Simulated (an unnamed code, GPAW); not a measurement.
# NiO2 (model structure) sheet: optical absorption

Aim: how much light one layer of NiO2 (model structure) absorbs, and at which energies. The structure is a model built here, which may or may not match a known phase. The cell is first relaxed with the unnamed code.

Calculated with GPAW 26.7.0; DFT, PBE, plane-wave PAW (GPAW data sets), scalar-relativistic, RPA, optical limit.

## Step 1: Set-up

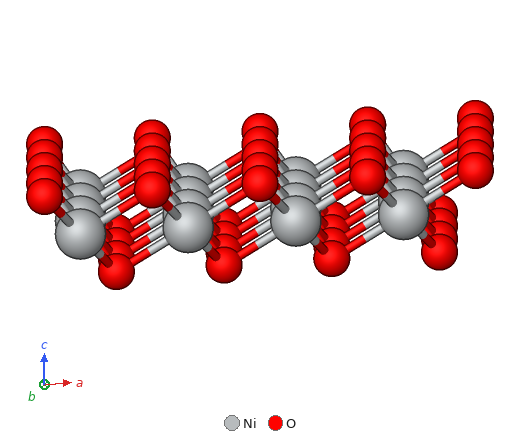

The starting structure, seen nearly edge on (nickel light grey, oxygen red). 4×4×1 cells are drawn. Bonds to atoms that aren't drawn are left out. Some periodic images of atoms are drawn too.

The cell holds 3 atoms: 1 Ni and 2 O. Its edges and angles: a = 2.617 Å, b = 2.617 Å, c = 27.528 Å, α = 90.0°, β = 90.0°, γ = 60.0°. All S replaced by O in a single layer of NiS2. Vacuum lies along c. The height across the vacuum is the one that the program set for its solve, not the one typed.

## Step 2: Relaxation

Spectra hang on bond lengths, so the cell is first brought to its minimum.

This step: DFT, PBE, plane-wave PAW, default files, scalar-relativistic, relaxation (unnamed code).

The input, input.yaml:

```yaml
crystal:
  lattice:
    - [2.6170470187, 0.0, 0.0]
    - [1.3085235094, 2.2664292011, 0.0]
    - [0.0, 0.0, 18.36015207]
  atoms:
    - { symbol: Ni, position: [0.3333333333, 0.3333333333, 0.5], spin: 1.0 }
    - { symbol: O, position: [0.0, 0.0, 0.55076472] }
    - { symbol: O, position: [0.6666666667, 0.6666666667, 0.44923528] }
  periodic: [true, true, false]
magnetization:
  spin_polarized: true
kpoints:
  mp_grid: { grid: [10, 10, 1] }
scf:
  occupations: { method: fermi_dirac, width: 0.05 }
hamiltonian:
  xc: pbe
output:
  forces: true
  stress: true
  write_density: true
  write_potential: true
  elf: true
  volumetric_format: npy
relax:
  f_tol: 0.02
  max_steps: 50
  cell: {}
```

Command:

```console
$ dft run input.yaml --threads 1 --pin off --max-ram 4096MiB --backend cpu --events-out ev --progress --plain --runs-dir out
```

Numbers of over 12 decimals in the logs are rounded to 6 here.

The program printed:

```text
Warning: crystal.periodic: the lattice vector that does not repeat stood 0.000° off the slab's normal, 18.360 Å along it as the deck builds it. The run solves the slab on a vector along the normal, 27.528 Å long, with every atom where it was (on the deck's vector they left 16.50 Å outside them, and the widest stretch free of ions among them is 0.93 Å). A fractional position that the run reports is one of the run's ce [...]
crystal.periodic: the lattice vector that does not repeat stood 0.000° off the slab's normal, 18.360 Å along it as the deck builds it. The run solves the slab on a vector along the normal, 27.528 Å long, with every atom where it was (on the deck's vector they left 16.50 Å outside them, and the widest stretch free of ions among them is 0.93 Å). A fractional position that the run reports is one of the run's cell, which [...]
Engine: dft, aarch64-unknown-linux-gnu
Pseudopotentials: kind: paw
Pseudopotential: Ni, paw, valence charge 18, recommended cutoff 420 eV (normal), Ni.paw
Pseudopotential: O, paw, valence charge 6, recommended cutoff 420 eV (normal), O.paw
Functional definition: PBE
  parameter kappa = 0.804
  parameter beta = 0.066725
  exchange = pbe_x(kappa = kappa, mu = beta*pi^2/3)
  correlation = pbe_c(beta = beta)
Crystal: 3 atoms, lattice volume = 163.279 Å³
Basis set: ecut = 420 eV, 3279 PW (Γ), exchange–correlation on 36×36×384 points (8 copies of the dense FFT grid, shifted against one another)
Bands: 20, of which v1, the nominal top of the filled ones, is band 15 counted from 1 (14 counted from 0)
Symmetry: 12 space group operations
Space group: P-3m1 (ITA 164), of the structure as read, at distance tolerance 5.5e-5 Å
Magnetic group: BNS 164.85 (UNI 1315), of the structure as read, at distance tolerance 5.5e-5 Å
k-points: 14 of 100
Non-local potential: Ni, projectors of the file, l = 0: 3, l = 1: 2, l = 2: 3, l = 3: 1
Non-local potential: O, projectors of the file, l = 0: 2, l = 1: 2, l = 2: 1
PAW form: soft (Blöchl's): semilocal exchange-correlation on the pseudo side does not see the compensation charge
PAW one-centre angular grid: Ni, 590 points (default); XC on 64 Gauss nodes
PAW one-centre angular grid: O, 110 points (default); XC on 64 Gauss nodes
Initial density: superposition of atomic densities (neutral atoms: chi_scale 0, normalization atom)
Starting moments: Σ|m| = 1 μB on 1 of 3 sites
Initial wavefunctions: pseudopotential atomic-orbital guess
Functional: x = pbe(κ = 0.804, μ = 0.219515), c = pbe(β = 0.066725)
SCF iter   1: F=—  HF=-6974.176018 eV  |F-HF|=—  |Δ(HF+E_count)|=         —  Δρ=8.11e-2 (↑8.11e-2 ↓4.86e-2)  dr2=1.64e1  dr2_m=1.23e0  M=0.051 μB ∫|m|=0.365 μB  β_m=0.30  ethr=3.10e-3  ⟨swp⟩=13.2  Hψ=4608  notcnv=0
Mixer restart at iter 1: flushing history
preconditioner: auto → Resta (q_TF=auto, 2.057 Å⁻¹)  ε∞=1.8  [insulator: Δε(μ)=0.210 eV  Ē_g=14.991 eV  σ=0.050 eV  W_gap=0.78  n_scr=18 (ndim 8)  ℏωp=13.6 eV  f_vac=0.816  D(μ)=0.94/eV (n_scr^D=8)  ε∞_Penn≈1.8  vacuum switching on, ρ_ref=1.6e-2 e/Å³]
spin=Collinear: Resta preconditioning applied to the charge; magnetization (m = ρ↑ − ρ↓) channel mixes plain (no charge-response kernel on spin).
SCF iter   2: F=—  HF=-6968.622712 eV  |F-HF|=—  |Δ(HF+E_count)|=    5.55e0  Δρ=4.57e-2 (↑1.61e-2 ↓4.57e-2)  dr2=2.58e0  dr2_m=5.99e-1  M=0.000 μB ∫|m|=0.408 μB  β_m=0.28  ethr=3.10e-3  ⟨swp⟩=5.4  Hψ=2027  notcnv=0  defer=14
SCF iter   3: F=—  HF=-6969.716534 eV  |F-HF|=—  |Δ(HF+E_count)|=    1.09e0  Δρ=2.24e-2 (↑1.98e-2 ↓2.24e-2)  dr2=2.18e-1  dr2_m=4.56e-1  M=0.000 μB ∫|m|=0.334 μB  β_m=0.50  ethr=3.10e-3  ⟨swp⟩=3.6  Hψ=1642  notcnv=0  defer=16
SCF iter   4: F=—  HF=-6970.929511 eV  |F-HF|=—  |Δ(HF+E_count)|=         —  Δρ=1.75e-2 (↑2.54e-3 ↓1.75e-2)  dr2=4.98e-1  dr2_m=8.68e-2  M=0.000 μB ∫|m|=0.085 μB  β_m=0.50  ethr=7.25e-4  ⟨swp⟩=3.9  Hψ=1472  notcnv=0  defer=12
SCF iter   5: F=—  HF=-6971.045272 eV  |F-HF|=—  |Δ(HF+E_count)|=   1.16e-1  Δρ=6.88e-3 (↑1.69e-3 ↓6.88e-3)  dr2=8.62e-2  dr2_m=1.20e-2  M=-0.000 μB ∫|m|=0.051 μB  β_m=0.65  ethr=7.25e-4  ⟨swp⟩=4.2  Hψ=1403  notcnv=0  defer=12
SCF iter   6: F=—  HF=-6971.045079 eV  |F-HF|=—  |Δ(HF+E_count)|=   1.93e-4  Δρ=1.93e-3 (↑1.93e-3 ↓9.56e-4)  dr2=6.05e-3  dr2_m=8.50e-4  M=-0.000 μB ∫|m|=0.017 μB  β_m=0.62  ethr=2.87e-4  ⟨swp⟩=4.2  Hψ=1458  notcnv=0  defer=8
SCF iter   7: F=—  HF=-6971.044136 eV  |F-HF|=—  |Δ(HF+E_count)|=   9.43e-4  Δρ=9.53e-4 (↑9.53e-4 ↓2.36e-4)  dr2=1.17e-3  dr2_m=2.76e-4  M=-0.000 μB ∫|m|=0.009 μB  β_m=0.81  ethr=2.02e-5  ⟨swp⟩=3.4  Hψ=1261  notcnv=0  defer=7
SCF iter   8: F=—  HF=-6971.044187 eV  |F-HF|=—  |Δ(HF+E_count)|=   5.03e-5  Δρ=1.84e-4 (↑1.37e-4 ↓1.84e-4)  dr2=1.71e-4  dr2_m=2.58e-6  M=-0.000 μB ∫|m|=0.001 μB  β_m=0.79  ethr=3.88e-6  ⟨swp⟩=3.0  Hψ=1096  notcnv=0  defer=8
SCF iter   9: F=—  HF=-6971.044199 eV  |F-HF|=—  |Δ(HF+E_count)|=   1.24e-5  Δρ=3.26e-5 (↑3.26e-5 ↓3.23e-5)  dr2=1.05e-6  dr2_m=1.21e-6  M=-0.000 μB ∫|m|=0.000 μB  β_m=0.90  ethr=5.71e-7  ⟨swp⟩=3.5  Hψ=1136  notcnv=0  defer=8
SCF iter  10: F=—  HF=-6971.044209 eV  |F-HF|=—  |Δ(HF+E_count)|=   9.55e-6  Δρ=3.04e-5 (↑1.25e-5 ↓3.04e-5)  dr2=2.21e-6  dr2_m=1.23e-7  M=-0.000 μB ∫|m|=0.000 μB  β_m=0.92  ethr=3.50e-9  ⟨swp⟩=3.9  Hψ=1404  notcnv=0  defer=8
SCF iter  11: F=—  HF=-6971.044209 eV  |F-HF|=—  |Δ(HF+E_count)|=   1.28e-7  Δρ=2.41e-6 (↑2.41e-6 ↓1.82e-6)  dr2=2.32e-9  dr2_m=5.97e-9  M=-0.000 μB ∫|m|=0.000 μB  β_m=0.89  ethr=3.50e-9  ⟨swp⟩=2.6  Hψ=904  notcnv=0  defer=8
SCF iter  12: F=—  HF=-6971.044209 eV  |F-HF|=—  |Δ(HF+E_count)|=   8.96e-9  Δρ=5.95e-7 (↑3.08e-7 ↓5.95e-7)  dr2=2.24e-10  dr2_m=2.74e-10  M=-0.000 μB ∫|m|=0.000 μB  β_m=0.95  ethr=7.73e-12  ⟨swp⟩=4.4  Hψ=1527  notcnv=0  defer=8
SCF iter  13: F=-6971.044209 eV  HF=-6971.044209 eV  |F-HF|=4.76e-10  |Δ(HF+E_count)|=   1.23e-9  Δρ=4.00e-7 (↑2.29e-7 ↓4.00e-7)  dr2=4.61e-10  dr2_m=1.24e-11  M=-0.000 μB ∫|m|=0.000 μB  ethr=1.00e-12  ⟨swp⟩=8.1  Hψ=4057  notcnv=0
WARN: the starting moments were not kept: the SCF closed with an absolute magnetisation of 2.5e-6 μB, where they sum to 1 μB in size (1 site). That is at most 0.1 of that sum. Measured as dr2_m measures the in/out step, that magnetisation stands 5.2e-12 eV from none, at or under the dr2_threshold of 1.0e-7 eV: it is no larger than a step whose dr2_m would equal this threshold. The system may hold no moment; this SCF  [...]
SCF 1 converged in 13 iterations: F = -6971.044209 eV  dr2 = 4.61e-10
  greatest PAW one-centre occupation: 1.000 electrons in one spin orbital (limit 2), on the Ni atom at site 0 (counted from 0), in its partial waves of l = 0
[...]
relax step   8: F+E_penalty+E_count = -6971.75833448 eV  Δ(F+E_penalty+E_count) = +3.957e-4 eV  max|allowed force component| = 1.816e-3 eV/Å  Δτ_max = 0.0024 Å  P = +0.002 N/m  Ω = 189.633 Å³  energy of the carried Pulay correction = -3.035e-3 eV  fix = [c, alpha, beta]  reactions: c +0.000 N/m  (8 SCF iters, dr2 threshold 8.19e-8 eV, accepted)
iter 1 solved again at ethr=1.80e-7 eV; its pass at ethr=3.10e-3 eV (dr2=5.40e-5 eV) is discarded
SCF iter   1: F=—  HF=-6971.754958 eV  |F-HF|=—  |Δ(HF+E_count)|=         —  Δρ=1.29e-4 (↑1.29e-4 ↓1.29e-4)  dr2=4.56e-6  dr2_m=1.33e-11  M=0.000 μB ∫|m|=0.000 μB  β_m=0.65  ethr=1.80e-7  ⟨swp⟩=5.8  Hψ=6496  notcnv=0
preconditioner: auto → none  [insulator: Δε(μ)=1.329 eV  Ē_g=12.786 eV  σ=0.050 eV  W_gap=1.00  n_scr=16 (ndim 8)  ℏωp=12.6 eV  f_vac=0.827  D(μ)=0.00/eV (n_scr^D=0)  ε∞_Penn≈2.0]
SCF iter   2: F=—  HF=-6971.759897 eV  |F-HF|=—  |Δ(HF+E_count)|=   4.94e-3  Δρ=4.85e-5 (↑4.85e-5 ↓4.85e-5)  dr2=2.85e-6  dr2_m=3.50e-12  M=0.000 μB ∫|m|=0.000 μB  β_m=0.45  ethr=1.52e-8  ⟨swp⟩=3.3  Hψ=1308  notcnv=0
SCF iter   3: F=—  HF=-6971.760283 eV  |F-HF|=—  |Δ(HF+E_count)|=   3.86e-4  Δρ=3.68e-5 (↑3.68e-5 ↓3.68e-5)  dr2=6.86e-7  dr2_m=2.25e-12  M=0.000 μB ∫|m|=0.000 μB  β_m=0.43  ethr=9.50e-9  ⟨swp⟩=3.2  Hψ=1116  notcnv=0
SCF iter   4: F=—  HF=-6971.760978 eV  |F-HF|=—  |Δ(HF+E_count)|=   6.95e-4  Δρ=1.64e-5 (↑1.64e-5 ↓1.64e-5)  dr2=6.35e-8  dr2_m=7.44e-13  M=-0.000 μB ∫|m|=0.000 μB  β_m=0.44  ethr=2.29e-9  ⟨swp⟩=2.7  Hψ=1018  notcnv=0
SCF iter   5: F=—  HF=-6971.761265 eV  |F-HF|=—  |Δ(HF+E_count)|=   2.87e-4  Δρ=4.97e-6 (↑4.97e-6 ↓4.97e-6)  dr2=6.64e-9  dr2_m=2.93e-13  M=0.000 μB ∫|m|=0.000 μB  β_m=0.52  ethr=2.12e-10  ⟨swp⟩=3.9  Hψ=1340  notcnv=0
SCF iter   6: F=—  HF=-6971.761323 eV  |F-HF|=—  |Δ(HF+E_count)|=   5.82e-5  Δρ=1.23e-6 (↑1.23e-6 ↓1.23e-6)  dr2=3.00e-9  dr2_m=6.69e-14  M=0.000 μB ∫|m|=0.000 μB  β_m=0.76  ethr=2.21e-11  ⟨swp⟩=3.7  Hψ=1345  notcnv=0
SCF iter   7: F=—  HF=-6971.761330 eV  |F-HF|=—  |Δ(HF+E_count)|=   6.98e-6  Δρ=5.50e-7 (↑5.50e-7 ↓5.38e-7)  dr2=1.53e-9  dr2_m=7.61e-14  M=0.000 μB ∫|m|=0.000 μB  β_m=0.85  ethr=1.00e-11  ⟨swp⟩=3.8  Hψ=1137  notcnv=0
SCF iter   8: F=—  HF=-6971.761368 eV  |F-HF|=—  |Δ(HF+E_count)|=   3.80e-5  Δρ=3.41e-7 (↑3.39e-7 ↓3.41e-7)  dr2=1.68e-9  dr2_m=3.74e-15  M=0.000 μB ∫|m|=0.000 μB  β_m=0.71  ethr=5.11e-12  ⟨swp⟩=4.9  Hψ=1670  notcnv=0
SCF iter   9: F=—  HF=-6971.761368 eV  |F-HF|=—  |Δ(HF+E_count)|=   1.26e-9  Δρ=1.85e-7 (↑1.85e-7 ↓1.85e-7)  dr2=6.13e-10  dr2_m=1.53e-15  M=-0.000 μB ∫|m|=0.000 μB  β_m=0.85  ethr=5.11e-12  ⟨swp⟩=2.0  Hψ=744  notcnv=0
SCF iter  10: F=—  HF=-6971.761368 eV  |F-HF|=—  |Δ(HF+E_count)|=  7.80e-10  Δρ=3.11e-7 (↑3.11e-7 ↓3.11e-7)  dr2=1.19e-9  dr2_m=1.17e-15  M=-0.000 μB ∫|m|=0.000 μB  β_m=0.74  ethr=2.04e-12  ⟨swp⟩=3.4  Hψ=1188  notcnv=0
SCF iter  11: F=—  HF=-6971.761368 eV  |F-HF|=—  |Δ(HF+E_count)|=  3.06e-10  Δρ=7.37e-8 (↑7.37e-8 ↓7.21e-8)  dr2=6.71e-11  dr2_m=1.58e-15  M=-0.000 μB ∫|m|=0.000 μB  β_m=0.87  ethr=2.04e-12  ⟨swp⟩=2.6  Hψ=957  notcnv=0
SCF iter  12: F=-6971.761368 eV  HF=-6971.761368 eV  |F-HF|=5.00e-11  |Δ(HF+E_count)|=  1.11e-10  Δρ=1.88e-8 (↑1.79e-8 ↓1.88e-8)  dr2=3.65e-12  dr2_m=9.40e-16  M=0.000 μB ∫|m|=0.000 μB  ethr=1.00e-12  ⟨swp⟩=13.1  Hψ=4169  notcnv=0
the starting moments were not kept: the SCF closed with an absolute magnetisation of 1.9e-8 μB, where they sum to 1 μB in size (1 site). That is at most 0.1 of that sum. Measured as dr2_m measures the in/out step, that magnetisation stands 1.8e-16 eV from none, at or under the dr2_threshold of 2.1e-11 eV: it is no larger than a step whose dr2_m would equal this threshold.
SCF 9 converged in 12 iterations: F = -6971.761368 eV  dr2 = 3.65e-12
relax step   9: F+E_penalty+E_count = -6971.76136831 eV  Δ(F+E_penalty+E_count) = -3.034e-3 eV  max|allowed force component| = 1.955e-3 eV/Å  Δτ_max = 0.0000 Å  P = +0.026 N/m  Ω = 189.633 Å³  fix = [c, alpha, beta]  reactions: c +0.000 N/m  stress off target by 2.65e-2 N/m on what of the cell is left free  SCF on the basis re-selected at this cell (its energy is not comparable with the rows above)  (12 SCF iters)
basis re-selected at this cell: Δ(F+E_penalty+E_count) = -3.034e-3 eV, ΔP = +0.025 N/m vs the last step (what re-selecting the basis moved, of the pressure what is left beyond the Pulay correction that the steps carried, after the strain that the cell walked since its last selection, with what the two solves' SCF thresholds leave and, on support functions, any second-order correction that the steps lacked; it is no m [...]
WARN: The output density's exchange-correlation potential varies sharply where the density is thin. Do not read a vacuum level from v_tot or v_xc, or from such a field of the output density. On a cell that repeats whose density bears no net charge and no dipole along the vacuum's axis use v_es (v_loc + v_h of the components); under efield.dipole_correction with no amplitude use v_es + v_field, which holds any externa [...]
SCF converged after 12 iterations
Magnetization: 0.0000 μB (15.0000 up, 15.0000 down)
Absolute magnetization: 0.0000 μB (∫|ρ↑−ρ↓|, with the PAW one-centre terms)
Spin contamination: 0.0000 ħ² per cell (⟨S²⟩ above its minimum at these occupations)
Per-site moments (μB) at R_I (Å): [(-4.255761984518003e-9, 0.776029), (4.612739546934721e-9, 0.776029), (4.612739488497354e-9, 0.776029)]
Free energy (F): -6971.761368 eV
Harris-Foulkes:  -6971.761368 eV  (|F-HF|=5.00e-11)
Internal energy: -6971.761368 eV  (E = F + TS)
E sigma→0 (E₀):  -6971.761368 eV
Entropy (-TS):   -0.000001 eV (-0.000 meV/atom)
Fermi energy:    -7.438161 eV
--- Per-component energies (eV) ---
  E_band       = -958.454948
  E_kinetic    = 622.831627
  E_local      = -76063.436937  (includes V_loc(G=0)·N_el)
  E_nonlocal   = 722.057541
  E_hartree    = 37315.574088
  E_xc         = -230.758902
  E_vxc        = -295.512595  (∫ρ·V_xc dr)
  E_paw        = -1934.151514  (= ΣΔE_a)
  E_vpaw       = -575.547313  (= ΣTr[D̂ρ^β])
  E_aug_tail   = 0.004822  (compensation charges beyond the density's cutoff)
  E_ewald      = 32596.117908
  E_smearing   = -0.000001  (= −TS)
  E_closure    = -0.000000  (closes the sum)
  Σ components = -6971.761368   (vs F -6971.761368, Δ=0.00e0)
--- Forces (eV/Å), atoms counted from 1 ---
  atom   1  Ni    -0.00000000     0.00000000     0.00000000
  atom   2  O      0.00000000     0.00000000     0.00195527
  atom   3  O     -0.00000000    -0.00000000    -0.00195527
  max |Σ_I F_I| component: 9.25e-18 eV/Å
--- 2D stress c σ (N/m, compression-positive) ---
        0.026455      -0.000000       0.000000
       -0.000000       0.026455      -0.000000
        0.000000      -0.000000       0.000000
  P = ½ c Tr σ = 0.0265 N/m
--- Band table (eV; the first three rows and the last of 28) ---
  k-point 0 ↑: bands = [... 11 lower, -9.2847, -9.0044, -9.0044, -8.1803, -5.7046, -5.7046, -0.8411, -0.3455, ... 1 higher]
  k-point 1 ↑: bands = [... 11 lower, -9.2073, -9.0434, -8.8317, -8.1042, -6.0233, -5.7758, -0.5149, -0.1059, ... 1 higher]
  k-point 2 ↑: bands = [... 11 lower, -9.3481, -8.7041, -8.6933, -8.1814, -6.6424, -5.8942, 0.3407, 0.5961, ... 1 higher]
  k-point 13 ↓: bands = [... 11 lower, -10.5247, -9.6710, -8.8782, -8.5734, -6.4630, -6.4128, 5.5639, 5.6643, ... 1 higher]
  the weakly bound empty levels are not read free of the cell's end (no_gap_told)
--- Relaxed structure (7 steps of the walk, 7 accepted, 2 SCFs on fresh bases) ---
  F+E_penalty+E_count = -6971.76136831 eV   max|allowed force component| = 1.955e-3 eV/Å   (the final SCF, on the basis selected at the relaxed cell)
  cell:  # Å, volume = 189.6326 Å³
    - [2.820346, -3.111008315054195e-11, 0]
    - [1.410173, 2.442491, 0]
    - [0, 0, 27.528192]
  atoms:
    - { symbol: Ni, position: [0.333333, 0.333333, 0.333479] }
    - { symbol: O, position: [0, 2.0459630202771052e-19, 0.367706] }
    - { symbol: O, position: [0.666667, 0.666667, 0.299252] }
```

Run time: 77 s. Hardware: 1 thread of Arm Neoverse V1, shared host; peak memory 0.47 GiB.

With the open boundary the program solves in a cell lengthened to 27.5 Å along the normal; volumes below are of that cell.

Step by step:

| step | energy less that of the first step (eV) | largest force component (eV/Å) | volume (Å³) |
| --- | --- | --- | --- |
| 1 | 0.0000 | 2.5637 | 163.28 |
| 2 | -0.4436 | 1.4070 | 172.92 |
| 3 | -0.6486 | 0.3414 | 184.33 |
| 4 | -0.6559 | 0.0787 | 186.46 |
| 5 | -0.6561 | 0.0037 | 186.58 |
| 6* | -0.7120 | 0.0127 | 186.58 |
| 7 | -0.7145 | 0.0114 | 189.11 |
| 8 | -0.7141 | 0.0018 | 189.63 |
| 9* | -0.7172 | 0.0020 | 189.63 |

Relaxation steps marked * repeat the geometry before them on a plane-wave basis chosen anew for their cell, so energy and pressure can jump there.

The run keeps the 12 symmetry operations that it works with, so distortions that break them were not tested.

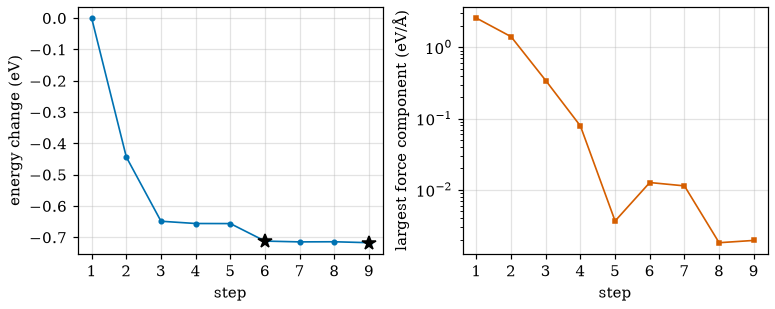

Energy and largest force along the relaxation. Stars mark steps on a basis chosen anew.

| cell as run | before | after | change |
| --- | --- | --- | --- |
| a (Å) | 2.617 | 2.820 | +7.8 % |
| b (Å) | 2.617 | 2.820 | +7.8 % |

The atoms that moved most (Å, along periodic axes as changes of fractional coordinates times the final cell, across vacuum about the mean position):

| atom | dx | dy | dz | length |
| --- | --- | --- | --- | --- |
| O3 | 0.000 | 0.000 | -0.010 | 0.010 |
| O2 | 0.000 | 0.000 | 0.010 | 0.010 |

Final coordinates:

```
Ni O
1.0
     2.82035    0.00000    0.00000
     1.41017    2.44249    0.00000
     0.00000    0.00000   27.52819
Ni O
1 2
Cartesian
  1.4102 0.8142 9.1801
  0.0000 0.0000 10.1223
  2.8203 1.6283 8.2379
```

The relaxation ends with a largest force component of 0.0020 eV/Å. No moment survives the cycle: this start ends non-magnetic.

[end of part 1 of 2]

[Machine, clock and banner lines and Python warnings are left out of the logs.]

[Logs are printed without paths, hosts, clocks, repeated set-up lines and the standing remarks that a program may print on its own settings, such as how far it seeks lower states.]

[Hosts, paths, dates, database ids (printed as entryN), source tags and the programs' standing remarks are cut or masked in the printed files.]
